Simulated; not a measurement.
## Single-point calculation, with input and output: LiH2IO

The run: single-point calculation of LiH2IO (Pmma, 10 atoms in the cell). Method and program: DFT PBE, scalar-relativistic, plane waves, PAW, no spin polarisation.

The structure derives from a Materials Project entry. Figures and captions count atoms from 1; the log counts them from 0 in places.

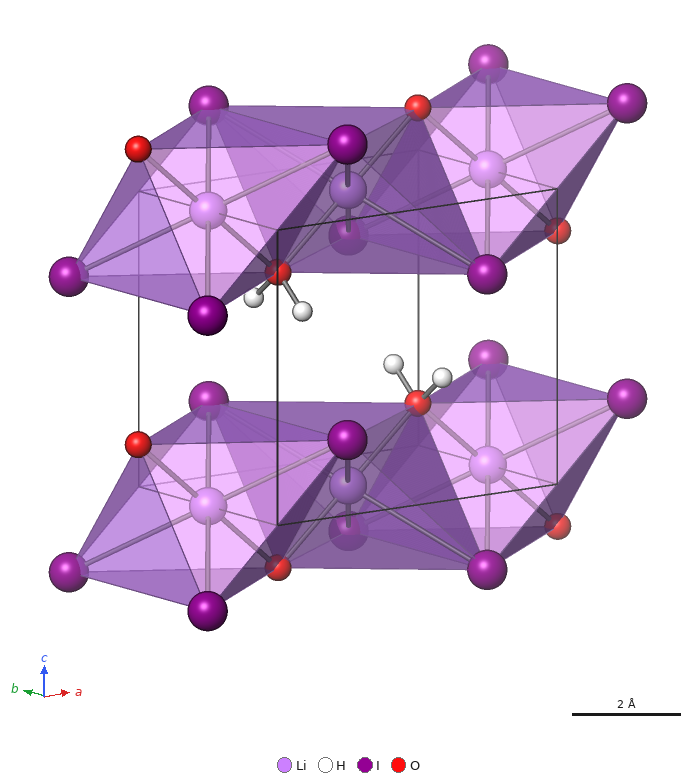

The structure (polyhedral view of the cell of the calculation, seen at an oblique angle; polyhedra are completed across the faces of the cell). An atom can appear more than once, as a periodic image.

### Input
```yaml
crystal:
  lattice:
    - [6.434499, 0.0, 0.0]
    - [0.0, 4.397099, 0.0]
    - [0.0, 0.0, 5.620252]
  atoms:
    - { symbol: Li, position: [0.5, 0.5, 0.0] }
    - { symbol: Li, position: [0.0, 0.5, 0.0] }
    - { symbol: H, position: [0.75, 0.675496, 0.352828] }
    - { symbol: H, position: [0.75, 0.324504, 0.352828] }
    - { symbol: H, position: [0.25, 0.675496, 0.647172] }
    - { symbol: H, position: [0.25, 0.324504, 0.647172] }
    - { symbol: I, position: [0.75, 0.0, 0.745454] }
    - { symbol: I, position: [0.25, 0.0, 0.254546] }
    - { symbol: O, position: [0.75, 0.5, 0.242964] }
    - { symbol: O, position: [0.25, 0.5, 0.757036] }
basis:
  ecutwfc: 420
  fft_grid_basis: typed
kpoints:
  mp_grid: { grid: [4, 6, 6] }
hamiltonian:
  xc: pbe
  pseudopotentials: { kind: paw }
scf:
  occupations: { method: gaussian, width: 0.05 }
  n_extra_bands: 10
output:
  forces: true
  stress: false
  eigenvalues: true
  bader: false
  write_density: false
  volumetric_format: npy
  band_densities:
    - { e_range: [-2.43, -1.82] }
    - { e_range: [1.82, 2.43] }
    - { e_range: [-4.11, -1.8] }
    - { e_range: [-5.57, -5.04] }
    - { e_range: [-7.66, -7.25] }
    - { e_range: [-10.3, -10.0] }
  dos:
    e_range: [-30, 8]
    de: 0.02
    method: { smearing: { sigma: 0.03, scheme: gaussian } }
    projected: { site_lists: { H: [H], I: [I], Li: [Li], O: [O] } }
checkpoint:
  read: start.run
  write: ck
  compress: false
  write_wavefunctions: false
  write_every: 100000
```

Machine: 2 threads of Arm Neoverse N1, 98 GiB of memory available, shared host.

Launched with:
```bash
dft run input.yaml --threads 2 --pin off --max-ram 4096MiB --backend cpu --events-out ev --progress --plain --runs-dir out
```

### What the program printed
```
scf.n_extra_bands = 10 over 28 filled bands (N_el = 56.0): the run solves 38 bands
Engine: dft, aarch64-unknown-linux-gnu
Pseudopotentials: kind: paw
Pseudopotential: Li, paw, valence charge 3, recommended cutoff 420 eV (normal), Li.paw
Pseudopotential: H, paw, valence charge 1, recommended cutoff 420 eV (normal), H.paw
Pseudopotential: I, paw, valence charge 17, recommended cutoff 420 eV (normal), I.paw
Pseudopotential: O, paw, valence charge 6, recommended cutoff 420 eV (normal), O.paw
Functional definition: PBE
  parameter kappa = 0.804
  parameter beta = 0.06672455060314922
  exchange = pbe_x(kappa = kappa, mu = beta*pi^2/3)
  correlation = pbe_c(beta = beta)
Crystal: 10 atoms, lattice volume = 159.015 Å³
Basis set: ecut = 420 eV, 3113 PW (Γ), exchange–correlation on 90×60×80 points (8 copies of the dense FFT grid, shifted against one another)
Bands: 38, of which v1, the nominal top of the filled ones, is band 28 counted from 1 (27 counted from 0)
Symmetry: 8 space group operations
Space group: Pmma (ITA 51), of the structure as read, at distance tolerance 5.4e-5 Å
k-points: 48 of 144
Non-local potential: Li, projectors of the file, l = 0: 3, l = 1: 2, l = 2: 1
Non-local potential: H, projectors of the file, l = 0: 2, l = 1: 1
Non-local potential: I, projectors of the file, l = 0: 2, l = 1: 2, l = 2: 2, l = 3: 2
Non-local potential: O, projectors of the file, l = 0: 2, l = 1: 2, l = 2: 1
PAW form: soft (Blöchl's): semilocal exchange-correlation on the pseudo side does not see the compensation charge
PAW one-centre angular grid: Li, 110 points (default); XC on 64 Gauss nodes
PAW one-centre angular grid: H, 110 points (default); XC on 64 Gauss nodes
PAW one-centre angular grid: I, 590 points (default); XC on 64 Gauss nodes
PAW one-centre angular grid: O, 110 points (default); XC on 64 Gauss nodes
Initial density: read from a saved state, or passed on in memory by an earlier SCF of this step, an earlier step, the calling program or the single point that the run made first
Stability of the state it starts from, as read at its close in the unpolarized treatment: not read negative (Ritz values of 1 − χ₀K, real part plus size of imaginary part, from 0.97 to 1.2, by its mixing steps under the symmetry group of the SCF that read it)
Initial wavefunctions: pseudopotential atomic-orbital guess
Functional: x = pbe(κ = 0.804, μ = 0.2195149727645171), c = pbe(β = 0.06672455060314922)
iter 1 solved again at ethr=3.09e-7 eV; its pass at ethr=3.10e-3 eV (dr2=1.73e-4 eV) is discarded
SCF iter   1: F=—  HF=-16639.958375 eV  |F-HF|=—  |Δ(HF+E_count)|=         —  Δρ=2.35e-6  dr2=1.04e-8  ethr=3.09e-7  ⟨swp⟩=3.2  Hψ=13802  notcnv=0
eigensolver tolerance schedule: the retry pair's looser diagonalisation over-reported the residual by 16590.11 of it (diagonalisation noise at an unbounded share of the residual, at the tolerance the schedule requests for it); recorded, not acted on — ethr = c·dr2/N_el stays at c = 1.0e-1
preconditioner: auto → Resta (q_TF=auto, 2.293 Å⁻¹)  ε∞=2.8  [insulator: Δε(μ)=3.666 eV  Ē_g=11.556 eV  σ=0.050 eV  W_gap=1.00  n_scr=34 (ndim 8)  ℏωp=15.6 eV  f_vac=0.045  D(μ)=0.00/eV (n_scr^D=0)  ε∞_Penn≈2.8]
SCF iter   2: F=—  HF=-16639.958374 eV  |F-HF|=—  |Δ(HF+E_count)|=   2.59e-7  Δρ=1.39e-6  dr2=3.77e-9  ethr=1.86e-11  ⟨swp⟩=10.0  Hψ=8610  notcnv=0
SCF iter   3: F=-16639.958374 eV  HF=-16639.958374 eV  |F-HF|=8.59e-10  |Δ(HF+E_count)|=   3.18e-9  Δρ=6.29e-7  dr2=9.90e-10  ethr=6.72e-12  ⟨swp⟩=1.9  Hψ=4736  notcnv=0
SCF 1 converged in 3 iterations: F = -16639.958374 eV  dr2 = 9.90e-10
  greatest PAW one-centre occupation: 1.000 electrons in one spin orbital (limit 2), on the Li atom at site 1 (counted from 0), in its partial waves of l = 0
SCF converged after 3 iterations
Free energy (F): -16639.958374 eV
Harris-Foulkes:  -16639.958374 eV  (|F-HF|=8.59e-10)
Internal energy: -16639.958374 eV  (E = F + TS)
E sigma→0 (E₀):  -16639.958374 eV
Fermi energy:    4.579673 eV
--- Per-component energies (eV) ---
  E_band       = -1099.881576
  E_kinetic    = 825.721376
  E_local      = -5435.357436  (includes V_loc(G=0)·N_el)
  E_nonlocal   = -143.708330
  E_hartree    = 2554.011532
  E_xc         = -459.514554
  E_vxc        = -517.407740  (∫ρ·V_xc dr)
  E_paw        = -9995.788340  (= ΣΔE_a)
  E_vpaw       = -937.153390  (= ΣTr[D̂ρ^β])
  E_aug_tail   = 0.000340  (compensation charges beyond the density's cutoff)
  E_ewald      = -3985.322962
  E_smearing   = -0.000000  (= −TS)
  E_closure    = 0.000000  (closes the sum)
  Σ components = -16639.958374   (vs F -16639.958374, Δ=0.00e0)
--- Forces (eV/Å), atoms counted from 1 ---
  atom   1  Li    -0.00000000    -0.00000000     0.00000000
  atom   2  Li     0.00000000    -0.00000000    -0.00000000
  atom   3  H      0.00000000    -0.04005107    -0.02135564
  atom   4  H     -0.00000000     0.04005107    -0.02135564
  atom   5  H      0.00000000    -0.04005107     0.02135564
  atom   6  H      0.00000000     0.04005107     0.02135564
  atom   7  I      0.00000000     0.00000000     0.00846943
  atom   8  I     -0.00000000    -0.00000000    -0.00846943
  atom   9  O     -0.00000000     0.00000000    -0.10254068
  atom  10  O      0.00000000    -0.00000000     0.10254068
  max |Σ_I F_I| component: 6.94e-18 eV/Å
--- Band table (eV; the first three rows and the last of 48) ---
  k-point 0: bands = ["-42.1325", "-42.1285", "-40.5321", "-40.5320", "-40.5299", "-40.5298", "-40.5101", "-40.5099", "-40.5061", "-40.5053", "-40.5001", "-40.5000", "-17.9498", "-17.9473", "-8.4223", "-8.0998", "-5.5169", "-5.4565", "-3.0274", "-2.9884", "-0.9567", "-0.6320", "1.4445", "1.4829", "2.1029", "2.3971", "2.4955", "2.6018", "6.4128", "6.6935", "8.1239", "8.2971", "9.0890", "9.3119", "9.8083", "11.1451", "12.4570", "12.6670"]
  k-point 1: bands = ["-42.1325", "-42.1285", "-40.5321", "-40.5320", "-40.5299", "-40.5298", "-40.5101", "-40.5100", "-40.5060", "-40.5054", "-40.5001", "-40.5000", "-17.9549", "-17.9415", "-8.4105", "-8.1326", "-5.5110", "-5.4574", "-2.9879", "-2.9144", "-0.9376", "-0.6356", "1.3439", "1.4883", "2.0941", "2.0985", "2.4380", "2.4743", "6.8094", "7.0989", "8.1594", "8.5241", "9.3822", "9.5656", "9.8949", "11.2539", "12.3434", "12.6011"]
  k-point 2: bands = ["-42.1325", "-42.1285", "-40.5321", "-40.5320", "-40.5298", "-40.5298", "-40.5100", "-40.5100", "-40.5059", "-40.5055", "-40.5001", "-40.5000", "-17.9590", "-17.9361", "-8.3719", "-8.2125", "-5.4968", "-5.4611", "-2.8922", "-2.7712", "-0.8965", "-0.6445", "1.1293", "1.5420", "1.6255", "2.0848", "2.1778", "2.3191", "7.4428", "8.0446", "8.5236", "9.0172", "10.1109", "10.1480", "10.2249", "11.4082", "11.9761", "11.9855"]
  k-point 47: bands = ["-42.1305", "-42.1305", "-40.5321", "-40.5321", "-40.5295", "-40.5295", "-40.5100", "-40.5100", "-40.5057", "-40.5057", "-40.5000", "-40.5000", "-17.9336", "-17.9336", "-8.1410", "-8.1410", "-5.6784", "-5.6784", "-2.9946", "-2.9946", "-0.6987", "-0.6987", "1.1085", "1.1085", "1.3142", "1.3142", "2.7328", "2.7328", "7.3328", "7.3328", "8.7471", "8.7471", "9.9675", "9.9675", "10.4968", "10.4968", "12.2750", "12.2750"]
--- Band densities, each state counted as filled ---
  window                                       electrons  max residual (eV)  cut levels
  e_range: [-2.43, -1.82]                       3.138889             1.7e-6           0
  e_range: [1.82, 2.43]                         0.111111             1.4e-4           0
  e_range: [-4.11, -1.8]                       12.000000             2.3e-6           0
  e_range: [-5.57, -5.04]                       4.000000             2.3e-6           0
  e_range: [-7.66, -7.25]                       4.000000             1.2e-6           0
  e_range: [-10.3, -10]                         4.000000             1.2e-6           0
```

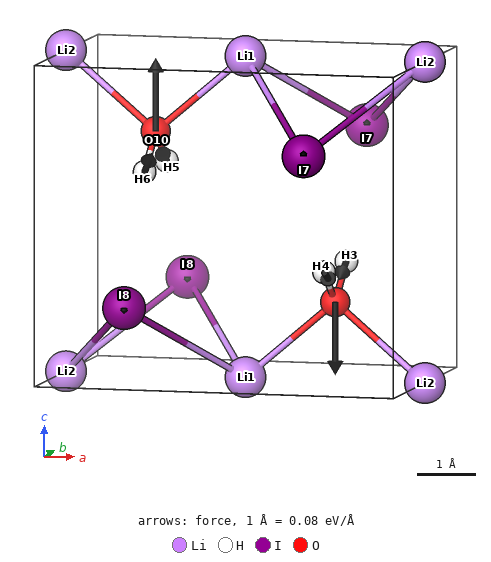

Forces on the atoms as black arrows (ball-and-stick view of the cell of the calculation, seen slightly off an axis; atoms are numbered from 1 in the order of the input). The largest act on O9, O10 (0.10 eV/Å); all 4 H atoms (0.05 eV/Å). The geometry is not a stationary point of this energy.

### Results in brief

| quantity | value |
| --- | --- |
| outcome | converged |
| space group (tolerance 0.01 Å) | Pmma (51) |
| electrons treated | 56 |
| free energy | −16639.9584 eV |
| Fermi energy | 4.580 eV |
| gap on the k-point mesh | 3.67 eV |
| largest force (length of the vector) | 0.103 eV/Å |
| wall time | 18 s (CPU time 34 s) |
| peak memory | 0.53 GiB |
